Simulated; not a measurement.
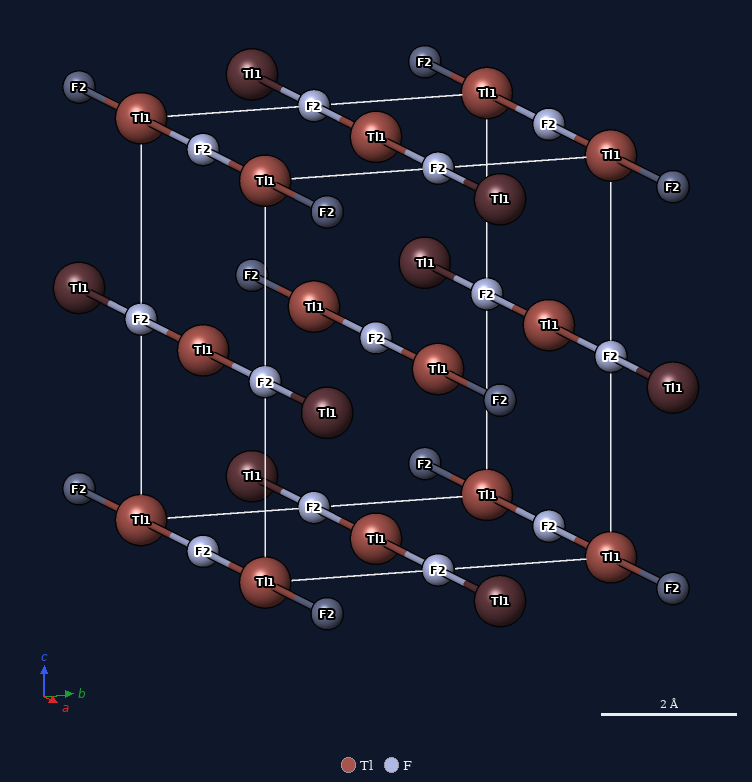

The structure as given in the input (ball-and-stick view of the cell 4 times as large as that of the calculation, set on its symmetry axes, seen slightly off an axis; neighbours outside the cell are drawn fainter; atoms are numbered from 1 in the order of the input). An atom can appear more than once, as a periodic image.

Single-point calculation of TlF

- system: TlF (Fmmm, 2 atoms in the cell)
- method: DFT PBE, scalar-relativistic, plane waves, PAW, no spin polarisation

The structure derives from an entry of the Crystallography Open Database. Figures and captions count atoms from 1; the log counts them from 0 in places.

### What the program printed
```
Engine: dft, aarch64-unknown-linux-gnu
Pseudopotentials: kind: paw
Pseudopotential: Tl, paw, valence charge 13, recommended cutoff 420 eV (normal), Tl.paw
Pseudopotential: F, paw, valence charge 7, recommended cutoff 420 eV (normal), F.paw
Functional definition: PBE
  parameter kappa = 0.804
  parameter beta = 0.06672455060314922
  exchange = pbe_x(kappa = kappa, mu = beta*pi^2/3)
  correlation = pbe_c(beta = beta)
Crystal: 2 atoms, lattice volume = 43.265 Å³
Basis set: ecut = 420 eV, 831 PW (Γ), exchange–correlation on 60×54×54 points (8 copies of the dense FFT grid, shifted against one another)
Bands: 14, of which v1, the nominal top of the filled ones, is band 10 counted from 1 (9 counted from 0)
Symmetry: 8 space group operations
Space group: Fmmm (ITA 69), of the structure as read, at distance tolerance 3.5e-5 Å
k-points: 171 of 1000
Non-local potential: Tl, projectors of the file, l = 0: 2, l = 1: 2, l = 2: 2, l = 3: 1
Non-local potential: F, projectors of the file, l = 0: 2, l = 1: 2, l = 2: 1
PAW form: soft (Blöchl's): semilocal exchange-correlation on the pseudo side does not see the compensation charge
PAW one-centre angular grid: Tl, 590 points (default); XC on 64 Gauss nodes
PAW one-centre angular grid: F, 110 points (default); XC on 64 Gauss nodes
Initial density: superposition of atomic densities (neutral atoms: chi_scale 0, normalization atom), corrected by the library's trained network
Initial wavefunctions: pseudopotential atomic-orbital guess
Functional: x = pbe(κ = 0.804, μ = 0.2195149727645171), c = pbe(β = 0.06672455060314922)
SCF iter   1: F=—  HF=-12253.038113 eV  |F-HF|=—  |Δ(HF+E_count)|=         —  Δρ=1.71e-3  dr2=2.50e-4  ethr=1.77e-3  ⟨swp⟩=6.0  Hψ=13294  notcnv=0
preconditioner: auto → none  [insulator: Δε(μ)=1.930 eV  Ē_g=15.388 eV  σ=0.050 eV  W_gap=1.00  n_scr=12 (ndim 8)  ℏωp=25.2 eV  f_vac=0.039  D(μ)=0.00/eV (n_scr^D=0)  ε∞_Penn≈3.7]
SCF iter   2: F=—  HF=-12253.037305 eV  |F-HF|=—  |Δ(HF+E_count)|=   8.07e-4  Δρ=8.12e-4  dr2=5.20e-5  ethr=1.25e-6  ⟨swp⟩=2.0  Hψ=5132  notcnv=0
SCF iter   3: F=—  HF=-12253.037360 eV  |F-HF|=—  |Δ(HF+E_count)|=   5.43e-5  Δρ=2.19e-4  dr2=1.51e-5  ethr=2.60e-7  ⟨swp⟩=2.0  Hψ=4094  notcnv=0
SCF iter   4: F=—  HF=-12253.037357 eV  |F-HF|=—  |Δ(HF+E_count)|=   2.29e-6  Δρ=1.00e-4  dr2=2.88e-6  ethr=7.56e-8  ⟨swp⟩=2.0  Hψ=4101  notcnv=0
SCF iter   5: F=—  HF=-12253.037357 eV  |F-HF|=—  |Δ(HF+E_count)|=   4.44e-7  Δρ=2.16e-5  dr2=1.06e-7  ethr=1.44e-8  ⟨swp⟩=2.1  Hψ=2994  notcnv=0
SCF iter   6: F=-12253.037357 eV  HF=-12253.037357 eV  |F-HF|=3.49e-10  |Δ(HF+E_count)|=   9.35e-8  Δρ=3.81e-6  dr2=3.12e-9  ethr=5.00e-10  ⟨swp⟩=5.0  Hψ=9193  notcnv=0
SCF 1 converged in 6 iterations: F = -12253.037357 eV  dr2 = 3.12e-9
  greatest PAW one-centre occupation: 0.970 electrons in one spin orbital (limit 2), on the Tl atom at site 0 (counted from 0), in its partial waves of l = 2
SCF converged after 6 iterations
Free energy (F): -12253.037357 eV
Harris-Foulkes:  -12253.037357 eV  (|F-HF|=3.49e-10)
Internal energy: -12253.037357 eV  (E = F + TS)
E sigma→0 (E₀):  -12253.037357 eV
Fermi energy:    6.664871 eV
--- Per-component energies (eV) ---
  E_band       = -47.343202
  E_kinetic    = 538.501255
  E_local      = -1544.499690  (includes V_loc(G=0)·N_el)
  E_nonlocal   = 391.511811
  E_hartree    = 573.614534
  E_xc         = -311.542668
  E_vxc        = -245.237540  (∫ρ·V_xc dr)
  E_paw        = -10362.143065  (= ΣΔE_a)
  E_vpaw       = -334.851951  (= ΣTr[D̂ρ^β])
  E_aug_tail   = 0.002081  (compensation charges beyond the density's cutoff)
  E_ewald      = -1538.481613
  E_smearing   = -0.000000  (= −TS)
  E_closure    = 0.000000  (closes the sum)
  Σ components = -12253.037357   (vs F -12253.037357, Δ=0.00e0)
--- Forces (eV/Å), atoms counted from 1 ---
  atom   1  Tl     0.00000000    -0.00000000     0.00000000
  atom   2  F      0.00000000     0.00000000     0.00000000
  max |Σ_I F_I| component: 5.68e-29 eV/Å
--- Stress (GPa, compression-positive) ---
        7.792194      -0.000000       0.000000
       -0.000000       3.516283       0.000000
        0.000000       0.000000       0.114082
  P = ⅓ Tr σ = 3.8075 GPa (38.075 kbar)
--- Band table (eV; the first three rows and the last of 171) ---
  k-point 0: bands = ["-15.6008", "-3.9480", "-3.8951", "-3.8938", "-3.8828", "-3.7013", "0.7125", "2.6990", "2.9124", "3.0922", "14.3466", "15.6296", "16.4660", "17.9673"]
  k-point 1: bands = ["-15.5932", "-3.9398", "-3.9009", "-3.8882", "-3.8784", "-3.7203", "0.6307", "2.8167", "3.0009", "3.1569", "13.6137", "14.8791", "15.9102", "17.3788"]
  k-point 2: bands = ["-15.5732", "-3.9435", "-3.9217", "-3.8735", "-3.8423", "-3.7660", "0.4876", "2.9703", "3.0769", "3.6148", "11.8332", "13.8245", "15.1948", "16.9372"]
  k-point 170: bands = ["-15.5514", "-4.0159", "-3.8378", "-3.7748", "-3.7202", "-3.6582", "1.9826", "2.4625", "2.7261", "2.7869", "8.7876", "13.3542", "13.7531", "15.3189"]
```

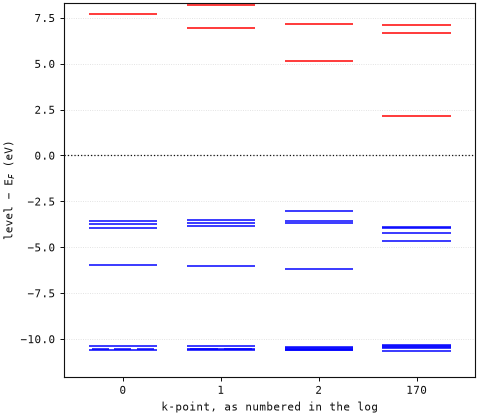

Kohn–Sham levels near the Fermi level (dotted) at the few k-points that the log prints; levels within 0.02 eV of each other stand side by side. Among these points the highest filled and lowest empty levels are 5.17 eV apart; the gap on the full mesh, 1.93 eV, has an edge at a point that isn't printed.

The run was set up as follows.

### Input file
```yaml
crystal:
  lattice:
    - [0.0, 2.7474993226, 3.0399992505]
    - [2.5899993615, 0.0, 3.0399992505]
    - [2.5899993615, 2.7474993226, 0.0]
  atoms:
    - { symbol: Tl, position: [0.0, 0.0, 0.0] }
    - { symbol: F, position: [0.5, 0.5, 0.5] }
basis:
  ecutwfc: 420
  ecutrho_ratio: 4
kpoints:
  mp_grid: { grid: [10, 10, 10] }
hamiltonian:
  xc: pbe
scf:
  occupations: { method: gaussian, width: 0.05 }
output:
  forces: true
  stress: true
  eigenvalues: true
```

Launched with:
```bash
dft run input.yaml --threads 4 --pin off --max-ram 9216MiB --backend cpu --events-out ev --progress --plain --runs-dir out
```

### Key numbers

```json
{"quantity": "outcome", "value": "converged"}
{"quantity": "space group (tolerance 0.01 Å)", "value": "Fmmm (69)"}
{"quantity": "electrons treated", "value": "20"}
{"quantity": "free energy", "value": "−12253.0374 eV"}
{"quantity": "Fermi energy", "value": "6.665 eV"}
{"quantity": "gap on the k-point mesh", "value": "1.93 eV"}
{"quantity": "pressure", "value": "3.81 GPa"}
{"quantity": "largest force (length of the vector)", "value": "under 0.001 eV/Å"}
{"quantity": "hardware", "value": "4 threads of Arm Neoverse V1, 24 GiB of memory available, shared host"}
{"quantity": "wall time", "value": "1.4 s (CPU time 5 s)"}
{"quantity": "peak memory", "value": "0.38 GiB"}
```

### Remarks

Spin–orbit coupling is left out, which matters for Tl.
